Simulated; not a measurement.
# Preparing AlPO4 (P3_121) as a host crystal

Aim: the runs on the perfect crystal AlPO4 (P3_121) that a defect calculation needs first.

Method: plane-wave PAW DFT, LDA; relaxation of the host's cell and atoms, in the first sound run; inputs show where later runs differ.

## Step 1: Starting point

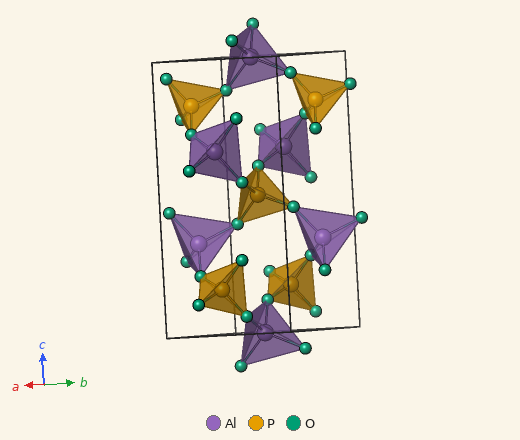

Start, viewed slightly off an axis; aluminium purple, phosphorus orange, oxygen teal. Some periodic images of atoms are drawn too.

## Step 2: Host cell relaxation

Cell and atoms are relaxed together, until forces and stress fall under their thresholds.

Contents of cell/input.yaml:

```yaml
crystal:
  lattice:
    - [4.9422369, 0.0, 0.0]
    - [-2.4711185, 4.2801027, 0.0]
    - [0.0, 0.0, 10.9555126]
  atoms:
    - { symbol: Al, position: [0.46561368, 0.0, 0.33333333] }
    - { symbol: Al, position: [0.0, 0.46561368, 0.66666667] }
    - { symbol: Al, position: [0.53438632, 0.53438632, 0.0] }
    - { symbol: P, position: [0.46570749, 0.0, 0.83333333] }
    - { symbol: P, position: [0.0, 0.46570749, 0.16666667] }
    - { symbol: P, position: [0.53429251, 0.53429251, 0.5] }
    - { symbol: O, position: [0.2590466, 0.41505369, 0.11682014] }
    - { symbol: O, position: [0.58494631, 0.84399291, 0.45015347] }
    - { symbol: O, position: [0.15600709, 0.7409534, 0.78348681] }
    - { symbol: O, position: [0.84399291, 0.58494631, 0.54984653] }
    - { symbol: O, position: [0.7409534, 0.15600709, 0.21651319] }
    - { symbol: O, position: [0.41505369, 0.2590466, 0.88317986] }
    - { symbol: O, position: [0.41631759, 0.29364769, 0.397295] }
    - { symbol: O, position: [0.70635231, 0.1226699, 0.73062833] }
    - { symbol: O, position: [0.8773301, 0.58368241, 0.06396167] }
    - { symbol: O, position: [0.1226699, 0.70635231, 0.26937167] }
    - { symbol: O, position: [0.58368241, 0.8773301, 0.93603833] }
    - { symbol: O, position: [0.29364769, 0.41631759, 0.602705] }
basis:
  ecutwfc: 420
  xc_grid: 2
hamiltonian:
  xc: lda
kpoints:
  mp_grid: { grid: [7, 7, 3] }
scf:
  occupations: { method: fixed }
  max_iter: 100
relax:
  f_tol: 0.005
  max_steps: 60
  cell: {}
output:
  forces: true
  stress: true
checkpoint:
  write: "../cell.run"
  compress: false
  write_wavefunctions: false
  write_every: 100000
```

Run with:

```bash
$ dft run input.yaml --threads 4 --pin off --max-ram 7536MiB --backend cpu --events-out ev --progress --plain --runs-dir out
```

Numbers of over 12 decimals in the logs are rounded to 6 here.

Log:

```text
[... repeated set-up lines and file paths are left out, and long positions are rounded to six places ...]
Engine: dft, aarch64-unknown-linux-gnu
Pseudopotentials: kind: paw
Pseudopotential: Al, paw, valence charge 3, recommended cutoff 420 eV (normal), Al.paw
Pseudopotential: P, paw, valence charge 5, recommended cutoff 420 eV (normal), P.paw
Pseudopotential: O, paw, valence charge 6, recommended cutoff 420 eV (normal), O.paw
Functional definition: SPW92
  exchange = slater_x
  correlation = pw_c
Crystal: 18 atoms, lattice volume = 231.745 Å³
Basis set: ecut = 420 eV, 4543 PW (Γ), exchange–correlation on 72×72×150 points (8 copies of the dense FFT grid, shifted against one another)
Bands: 66, of which v1, the nominal top of the filled ones, is band 48 counted from 1 (47 counted from 0)
Symmetry: 6 space group operations
Space group: P3121 (ITA 152), of the structure as read, at distance tolerance 6.1e-5 Å
k-points: 20 of 147 (time reversal used)
Non-local potential: Al, projectors of the file, l = 0: 2, l = 1: 2, l = 2: 1
Non-local potential: P, projectors of the file, l = 0: 2, l = 1: 2, l = 2: 2
Non-local potential: O, projectors of the file, l = 0: 2, l = 1: 2, l = 2: 1
PAW form: soft (Blöchl's): semilocal exchange-correlation on the pseudo side does not see the compensation charge
PAW frozen core: Al, regenerated for the run's functional, and the local potential with it (the file was generated under x = pbe(κ = 0.804, μ = 0.219515), c = pbe(β = 0.066725))
PAW frozen core: P, regenerated for the run's functional, and the local potential with it (the file was generated under x = pbe(κ = 0.804, μ = 0.219515), c = pbe(β = 0.066725))
PAW frozen core: O, regenerated for the run's functional, and the local potential with it (the file was generated under x = pbe(κ = 0.804, μ = 0.219515), c = pbe(β = 0.066725))
PAW one-centre angular grid: Al, 110 points (default); XC on 64 Gauss nodes
PAW one-centre angular grid: P, 110 points (default); XC on 64 Gauss nodes
PAW one-centre angular grid: O, 110 points (default); XC on 64 Gauss nodes
Initial density: superposition of atomic densities (neutral atoms: chi_scale 0, normalization atom), corrected by the library's trained network
Initial wavefunctions: pseudopotential atomic-orbital guess
Functional: x = slater, c = lda
SCF iter   1: F=—  HF=-10397.967432 eV  |F-HF|=—  |Δ(HF+E_count)|=         —  Δρ=1.32e-2  dr2=3.66e-1  ethr=1.77e-3  ⟨swp⟩=5.7  Hψ=5461  notcnv=0  defer=315
preconditioner: auto → Resta (q_TF=auto, 2.356 Å⁻¹)  ε∞=3.1  [insulator: Δε(μ)=5.514 eV  Ē_g=16.620 eV  n_scr=50 (ndim 8)  ℏωp=23.9 eV  f_vac=0.125  ε∞_Penn≈3.1]
SCF iter   2: F=—  HF=-10397.861592 eV  |F-HF|=—  |Δ(HF+E_count)|=   1.06e-1  Δρ=3.54e-3  dr2=1.51e-2  ethr=3.81e-4  ⟨swp⟩=3.0  Hψ=2234  notcnv=0  defer=319
SCF iter   3: F=—  HF=-10397.857922 eV  |F-HF|=—  |Δ(HF+E_count)|=   3.67e-3  Δρ=1.65e-3  dr2=4.71e-3  ethr=1.58e-5  ⟨swp⟩=3.9  Hψ=1900  notcnv=0  defer=139
automatic band count: iteration 3 solves 57 bands in place of 66: the levels show a gap, and the empty bands left out lie too high to hold charge; the band table lists the bands solved (type scf.n_extra_bands for more)
SCF iter   4: F=—  HF=-10397.856654 eV  |F-HF|=—  |Δ(HF+E_count)|=   1.27e-3  Δρ=2.00e-4  dr2=9.16e-5  ethr=4.91e-6  ⟨swp⟩=4.0  Hψ=1993  notcnv=0  defer=139
SCF iter   5: F=—  HF=-10397.856434 eV  |F-HF|=—  |Δ(HF+E_count)|=   2.20e-4  Δρ=6.93e-5  dr2=1.09e-5  ethr=9.54e-8  ⟨swp⟩=3.0  Hψ=2395  notcnv=0  defer=137
SCF iter   6: F=—  HF=-10397.856439 eV  |F-HF|=—  |Δ(HF+E_count)|=   5.28e-6  Δρ=6.43e-5  dr2=7.04e-6  ethr=1.14e-8  ⟨swp⟩=2.1  Hψ=2044  notcnv=0  defer=137
SCF iter   7: F=—  HF=-10397.856438 eV  |F-HF|=—  |Δ(HF+E_count)|=   1.64e-6  Δρ=7.84e-6  dr2=1.00e-7  ethr=7.34e-9  ⟨swp⟩=2.0  Hψ=1778  notcnv=0  defer=137
SCF iter   8: F=-10397.856438 eV  HF=-10397.856438 eV  |F-HF|=9.82e-10  |Δ(HF+E_count)|=   6.02e-8  Δρ=1.44e-6  dr2=3.62e-9  ethr=1.04e-10  ⟨swp⟩=4.1  Hψ=3866  notcnv=0
SCF 1 converged in 8 iterations: F = -10397.856438 eV  dr2 = 3.62e-9
  greatest PAW one-centre occupation: 0.859 electrons in one spin orbital (limit 2), on the O atom at site 9 (counted from 0), in its partial waves of l = 0
relax step   1: F+E_penalty+E_count = -10397.85643776 eV  Δ(F+E_penalty+E_count) = +0.000e0 eV  max|allowed force component| = 1.897e-1 eV/Å  Δτ_max = 0.0000 Å  P = -1.023 GPa  Ω = 231.745 Å³  (8 SCF iters, dr2 threshold 1.00e-7 eV, accepted)
[... the SCF cycles and remarks between the steps are left out from here to the last step ...]
relax step   2: F+E_penalty+E_count = -10397.87442843 eV  Δ(F+E_penalty+E_count) = -1.799e-2 eV  max|allowed force component| = 1.144e-1 eV/Å  Δτ_max = 0.0051 Å  P = -0.511 GPa  Ω = 230.461 Å³  energy of the carried Pulay correction = +6.725e-3 eV  (5 SCF iters, dr2 threshold 1.80e-6 eV, accepted)
relax step   3: F+E_penalty+E_count = -10397.89192110 eV  Δ(F+E_penalty+E_count) = -1.749e-2 eV  max|allowed force component| = 4.011e-2 eV/Å  Δτ_max = 0.0101 Å  P = +0.165 GPa  Ω = 228.453 Å³  energy of the carried Pulay correction = +1.732e-2 eV  (5 SCF iters, dr2 threshold 8.17e-7 eV, accepted)
relax step   4: F+E_penalty+E_count = -10397.90352351 eV  Δ(F+E_penalty+E_count) = -1.160e-2 eV  max|allowed force component| = 6.578e-2 eV/Å  Δτ_max = 0.0181 Å  P = +0.288 GPa  Ω = 226.902 Å³  energy of the carried Pulay correction = +2.557e-2 eV  (7 SCF iters, dr2 threshold 1.10e-7 eV, accepted)
relax step   5: F+E_penalty+E_count = -10397.91288671 eV  Δ(F+E_penalty+E_count) = -9.363e-3 eV  max|allowed force component| = 6.383e-3 eV/Å  Δτ_max = 0.0152 Å  P = -0.011 GPa  Ω = 225.675 Å³  energy of the carried Pulay correction = +3.213e-2 eV  (6 SCF iters, dr2 threshold 6.25e-7 eV, accepted)
relax step   6: F+E_penalty+E_count = -10397.91329880 eV  Δ(F+E_penalty+E_count) = -4.121e-4 eV  max|allowed force component| = 2.452e-3 eV/Å  Δτ_max = 0.0022 Å  P = +0.000 GPa  Ω = 225.611 Å³  energy of the carried Pulay correction = +3.247e-2 eV  (7 SCF iters, dr2 threshold 2.55e-9 eV, accepted)
relax step   7: F+E_penalty+E_count = -10397.88489001 eV  Δ(F+E_penalty+E_count) = +2.841e-2 eV  max|allowed force component| = 2.449e-3 eV/Å  Δτ_max = 0.0000 Å  P = -0.214 GPa  Ω = 225.611 Å³  stress off target by 2.17e-1 GPa  SCF on the basis re-selected at this cell (its energy is not comparable with the rows above)  (5 SCF iters)
relax step   8: F+E_penalty+E_count = -10397.89219116 eV  Δ(F+E_penalty+E_count) = -7.301e-3 eV  max|allowed force component| = 8.091e-3 eV/Å  Δτ_max = 0.0095 Å  P = +0.018 GPa  Ω = 224.400 Å³  energy of the carried Pulay correction = +6.425e-3 eV  (6 SCF iters, dr2 threshold 1.18e-7 eV, accepted)
relax step   9: F+E_penalty+E_count = -10397.89320536 eV  Δ(F+E_penalty+E_count) = -1.014e-3 eV  max|allowed force component| = 6.999e-3 eV/Å  Δτ_max = 0.0025 Å  P = -0.025 GPa  Ω = 224.211 Å³  energy of the carried Pulay correction = +7.418e-3 eV  (7 SCF iters, dr2 threshold 4.09e-9 eV, accepted)
relax step  10: F+E_penalty+E_count = -10397.89313522 eV  Δ(F+E_penalty+E_count) = +7.014e-5 eV  max|allowed force component| = 1.427e-4 eV/Å  Δτ_max = 0.0004 Å  P = +0.000 GPa  Ω = 224.225 Å³  energy of the carried Pulay correction = +7.342e-3 eV  (5 SCF iters, dr2 threshold 3.06e-9 eV, accepted)
iter 1 solved again at ethr=5.25e-8 eV; its pass at ethr=3.10e-3 eV (dr2=5.04e-5 eV) is discarded
SCF iter   1: F=—  HF=-10397.885344 eV  |F-HF|=—  |Δ(HF+E_count)|=         —  Δρ=7.13e-5  dr2=1.65e-6  ethr=5.25e-8  ⟨swp⟩=5.0  Hψ=9520  notcnv=0  defer=320
SCF iter   2: F=—  HF=-10397.885090 eV  |F-HF|=—  |Δ(HF+E_count)|=   2.55e-4  Δρ=3.30e-5  dr2=3.74e-7  ethr=1.72e-9  ⟨swp⟩=2.5  Hψ=1844  notcnv=0  defer=319
SCF iter   3: F=—  HF=-10397.885090 eV  |F-HF|=—  |Δ(HF+E_count)|=   6.09e-8  Δρ=1.00e-5  dr2=3.06e-8  ethr=3.90e-10  ⟨swp⟩=2.6  Hψ=1854  notcnv=0  defer=319
SCF iter   4: F=-10397.885090 eV  HF=-10397.885090 eV  |F-HF|=4.18e-11  |Δ(HF+E_count)|=   4.23e-9  Δρ=4.32e-7  dr2=1.75e-10  ethr=1.00e-12  ⟨swp⟩=6.0  Hψ=6128  notcnv=0
SCF 11 converged in 4 iterations: F = -10397.885090 eV  dr2 = 1.75e-10
relax step  11: F+E_penalty+E_count = -10397.88508969 eV  Δ(F+E_penalty+E_count) = +8.046e-3 eV  max|allowed force component| = 2.197e-4 eV/Å  Δτ_max = 0.0000 Å  P = -0.029 GPa  Ω = 224.225 Å³  stress off target by 3.15e-2 GPa  SCF on the basis re-selected at this cell (its energy is not comparable with the rows above)  (4 SCF iters)
basis re-selected at this cell: Δ(F+E_penalty+E_count) = +8.046e-3 eV, ΔP = -0.029 GPa vs the last step (what re-selecting the basis moved, of the pressure what is left beyond the Pulay correction that the steps carried, after the strain that the cell walked [...]
SCF converged after 4 iterations
Free energy (F): -10397.885090 eV
Harris-Foulkes:  -10397.885090 eV  (|F-HF|=4.18e-11)
Internal energy: -10397.885090 eV  (E = F + TS)
E sigma→0 (E₀):  -10397.885090 eV
Fermi energy:    2.232481 eV
--- Per-component energies (eV) ---
  E_band       = -448.067148
  E_kinetic    = 2444.286272
  E_local      = -6039.442932  (includes V_loc(G=0)·N_el)
  E_nonlocal   = 729.792745
  E_hartree    = 2155.478567
  E_xc         = -1179.663669
  E_vxc        = -1399.964639  (∫ρ·V_xc dr)
  E_paw        = -4728.957149  (= ΣΔE_a)
  E_vpaw       = -493.725958  (= ΣTr[D̂ρ^β])
  E_aug_tail   = 0.031055  (compensation charges beyond the density's cutoff)
  E_ewald      = -3781.092241
  E_core_change = 1.682262  (= ΣΔE_core)
  E_smearing   = -0.000000  (= −TS)
  E_closure    = 0.000000  (closes the sum)
  Σ components = -10397.885090   (vs F -10397.885090, Δ=0.00e0)
--- Forces (eV/Å), atoms counted from 1 ---
  atom   1  Al     0.00013872     0.00000000    -0.00000000
  atom   2  Al    -0.00006936     0.00012013     0.00000000
  atom   3  Al    -0.00006936    -0.00012013    -0.00000000
  atom   4  P     -0.00000019    -0.00000000    -0.00000000
  atom   5  P      0.00000010    -0.00000017     0.00000000
  atom   6  P      0.00000010     0.00000017     0.00000000
  atom   7  O     -0.00021967     0.00001819    -0.00013804
  atom   8  O      0.00009408    -0.00019933    -0.00013804
  atom   9  O      0.00012559     0.00018114    -0.00013804
  atom  10  O     -0.00021967    -0.00001819     0.00013804
  atom  11  O      0.00009408     0.00019933     0.00013804
  atom  12  O      0.00012559    -0.00018114     0.00013804
  atom  13  O      0.00000546     0.00005987     0.00020202
  atom  14  O     -0.00005458    -0.00002520     0.00020202
  atom  15  O      0.00004911    -0.00003466     0.00020202
  atom  16  O      0.00000546    -0.00005987    -0.00020202
  atom  17  O     -0.00005458     0.00002520    -0.00020202
  atom  18  O      0.00004911     0.00003466    -0.00020202
  max |Σ_I F_I| component: 1.82e-16 eV/Å
--- Stress (GPa, compression-positive) ---
       -0.031485      -0.000000       0.000000
        0.000000      -0.031485      -0.000000
        0.000000       0.000000      -0.023699
  P = ⅓ Tr σ = -0.0289 GPa (-0.289 kbar)
--- Relaxed structure (9 steps of the walk, 9 accepted, 2 SCFs on fresh bases) ---
  F+E_penalty+E_count = -10397.88508969 eV   max|allowed force component| = 2.197e-4 eV/Å   (the final SCF, on the basis selected at the relaxed cell)
  cell:  # Å, volume = 224.2255 Å³
    - [4.885507, 2.8536153219555004e-8, -1.7411795773252198e-17]
    - [-2.442753, 4.230973, 8.705897898662679e-18]
    - [-3.859692523778354e-17, 0, 10.847637]
  atoms:
    - { symbol: Al, position: [0.461457, -2.5268630876936777e-19, 0.333333] }
    - { symbol: Al, position: [6.077801203518962e-17, 0.461457, 0.666667] }
    - { symbol: Al, position: [0.538543, 0.538543, 1.8357546725064333e-19] }
    - { symbol: P, position: [0.460563, -3.235558385713831e-19, 0.833333] }
    - { symbol: P, position: [2.9072290816611865e-17, 0.460563, 0.166667] }
    - { symbol: P, position: [0.539437, 0.539437, 0.5] }
    - { symbol: O, position: [0.266321, 0.410956, 0.119709] }
    - { symbol: O, position: [0.589044, 0.855365, 0.453042] }
    - { symbol: O, position: [0.144635, 0.733679, 0.786375] }
    - { symbol: O, position: [0.855365, 0.589044, 0.546958] }
    - { symbol: O, position: [0.733679, 0.144635, 0.213625] }
    - { symbol: O, position: [0.410956, 0.266321, 0.880291] }
    - { symbol: O, position: [0.414992, 0.301053, 0.394274] }
    - { symbol: O, position: [0.698947, 0.113939, 0.727607] }
    - { symbol: O, position: [0.886061, 0.585008, 0.060941] }
    - { symbol: O, position: [0.113939, 0.698947, 0.272393] }
    - { symbol: O, position: [0.585008, 0.886061, 0.939059] }
    - { symbol: O, position: [0.301053, 0.414992, 0.605726] }
```

Run time: 1.7 min. Hardware: 4 threads of Arm Neoverse N1, shared host; peak memory 0.72 GiB.

Relaxation path:

```csv
step,energy less that of the first step (eV),largest force component (eV/Å),pressure (GPa),volume (Å³)
1,0.0000,0.1897,-1.02,231.75
2,-0.0180,0.1144,-0.51,230.46
3,-0.0355,0.0401,0.17,228.45
4,-0.0471,0.0658,0.29,226.90
5,-0.0564,0.0064,-0.01,225.68
6,-0.0569,0.0025,0.00,225.61
7,-0.0285,0.0024,-0.21,225.61
8,-0.0358,0.0081,0.02,224.40
9,-0.0368,0.0070,-0.02,224.21
10,-0.0367,0.0001,0.00,224.23
11*,-0.0287,0.0002,-0.03,224.23
```

Relaxation steps marked * repeat the geometry before them on a plane-wave basis chosen anew for their cell, so energy and pressure can jump there. The log counts 2 steps on a newly chosen plane-wave basis, not all of them marked here; energy and pressure can jump at such steps.

Forces are held to the 6 operations that the run works with; a distortion that breaks them can't arise in this run.

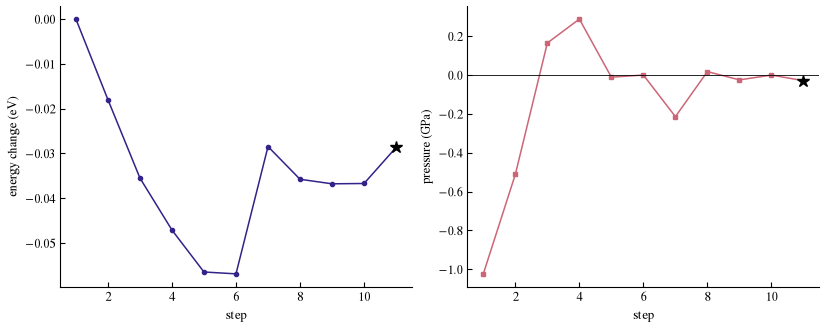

Energy and pressure along the relaxation. Stars mark steps on a basis chosen anew.

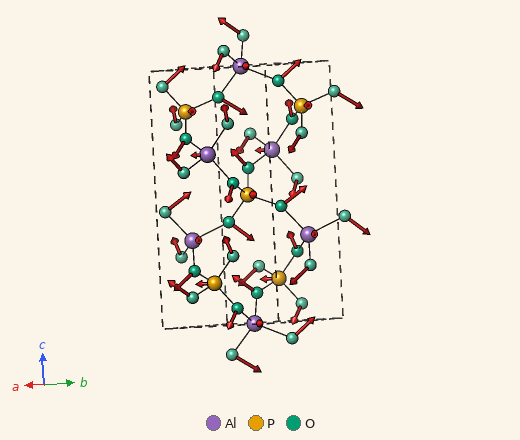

Displacements in the relaxation, exaggerated, measured against the changing cell; the longest in the cell stands for 0.06 Å. Some periodic images of atoms are drawn too.

```csv
"conventional cell, symmetrised",before,after,change
a (Å),4.942,4.886,-1.1 %
b (Å),4.942,4.886,-1.1 %
c (Å),10.956,10.848,-1.0 %
volume (Å³/atom),12.87,12.46,-3.2 %
```

The atoms that moved most (Å, as changes of fractional coordinates times the final cell):

```csv
atom,dx,dy,dz,length
O8,-0.008,0.048,0.031,0.058
O10,0.046,0.017,-0.031,0.058
O7,0.046,-0.017,0.031,0.058
O12,-0.038,0.031,-0.031,0.058
O11,-0.008,-0.048,-0.031,0.058
O9,-0.038,-0.031,0.031,0.058
O15,0.039,0.006,-0.033,0.052
O17,-0.015,0.037,0.033,0.052
```

This step gave:

```yaml
pressure: -0.02889 GPa
```

The relaxation ends with a largest force component of 2.2e-4 eV/Å and a pressure of -0.03 GPa.

## Step 3: Primitive cell on a dense mesh

A dense mesh gives the host's converged energy, against which the supercell's sampling is tested.

This step: plane-wave PAW DFT, LDA; single point of the host's primitive cell on a dense mesh.

Contents of dense/input.yaml:

```yaml
crystal:
  lattice:
    - [4.8855066496, 2.85e-08, 0.0]
    - [-2.4427533495, 4.2309728546, 0.0]
    - [0.0, 0.0, 10.8476366145]
  atoms:
    - { symbol: Al, position: [0.4614572625, 0.0, 0.3333333333] }
    - { symbol: Al, position: [0.0, 0.4614572625, 0.6666666667] }
    - { symbol: Al, position: [0.5385427375, 0.5385427375, 0.0] }
    - { symbol: P, position: [0.4605629461, 0.0, 0.8333333333] }
    - { symbol: P, position: [0.0, 0.4605629461, 0.1666666667] }
    - { symbol: P, position: [0.5394370539, 0.5394370539, 0.5] }
    - { symbol: O, position: [0.2663205625, 0.4109556809, 0.1197085146] }
    - { symbol: O, position: [0.5890443191, 0.8553648816, 0.4530418479] }
    - { symbol: O, position: [0.1446351184, 0.7336794375, 0.7863751813] }
    - { symbol: O, position: [0.8553648816, 0.5890443191, 0.5469581521] }
    - { symbol: O, position: [0.7336794375, 0.1446351184, 0.2136248187] }
    - { symbol: O, position: [0.4109556809, 0.2663205625, 0.8802914854] }
    - { symbol: O, position: [0.4149921099, 0.3010531199, 0.3942738334] }
    - { symbol: O, position: [0.6989468801, 0.11393899, 0.7276071667] }
    - { symbol: O, position: [0.88606101, 0.5850078901, 0.0609405] }
    - { symbol: O, position: [0.11393899, 0.6989468801, 0.2723928333] }
    - { symbol: O, position: [0.5850078901, 0.88606101, 0.9390595] }
    - { symbol: O, position: [0.3010531199, 0.4149921099, 0.6057261666] }
basis:
  ecutwfc: 420
  xc_grid: 2
hamiltonian:
  xc: lda
kpoints:
  mp_grid: { grid: [7, 7, 3] }
scf:
  occupations: { method: fermi_dirac, width: 0.01 }
  max_iter: 80
```

Log:

```text
[...]
Crystal: 18 atoms, lattice volume = 224.225 Å³
Basis set: ecut = 420 eV, 4375 PW (Γ), exchange–correlation on 72×72×150 points (8 copies of the dense FFT grid, shifted against one another)
Bands: 66, of which v1, the nominal top of the filled ones, is band 48 counted from 1 (47 counted from 0)
Symmetry: 6 space group operations
[...]
k-points: 20 of 147 (time reversal used)
[...]
SCF iter   1: F=—  HF=-10397.995404 eV  |F-HF|=—  |Δ(HF+E_count)|=         —  Δρ=1.34e-2  dr2=3.64e-1  ethr=1.77e-3  ⟨swp⟩=8.2  Hψ=7155  notcnv=0  defer=136
[...]
SCF iter   7: F=-10397.885090 eV  HF=-10397.885090 eV  |F-HF|=2.82e-8  |Δ(HF+E_count)|=   9.32e-7  Δρ=9.60e-6  dr2=1.96e-7  ethr=2.34e-10  ⟨swp⟩=2.9  Hψ=3866  notcnv=0
SCF 1 converged in 7 iterations: F = -10397.885090 eV  dr2 = 1.96e-7
[...]
SCF converged after 7 iterations
Free energy (F): -10397.885090 eV
[...]
Internal energy: -10397.885090 eV  (E = F + TS)
E sigma→0 (E₀):  -10397.885090 eV
Fermi energy:    5.137887 eV
[...]
```

Elapsed: 11 s, on 4 threads; peak memory 0.67 GiB.

The column dr2 measures how far the density is from self-consistency, as an energy; F and HF (Harris–Foulkes) agree once it is small.

(Part 1 of 3 ends here.)

[Logs are printed without paths, hosts, clocks, repeated set-up lines and the standing remarks that a program may print on its own settings, such as how far it seeks lower states.]

[Hosts, paths, dates, database ids (printed as entryN), source tags and the programs' standing remarks are cut or masked in the printed files.]

[Runs of the host that timed out are not shown.]

[For some hosts the program warned that the k-mesh of the response run may be too coarse for force constants and the static dielectric constant; such warnings are not always shown.]
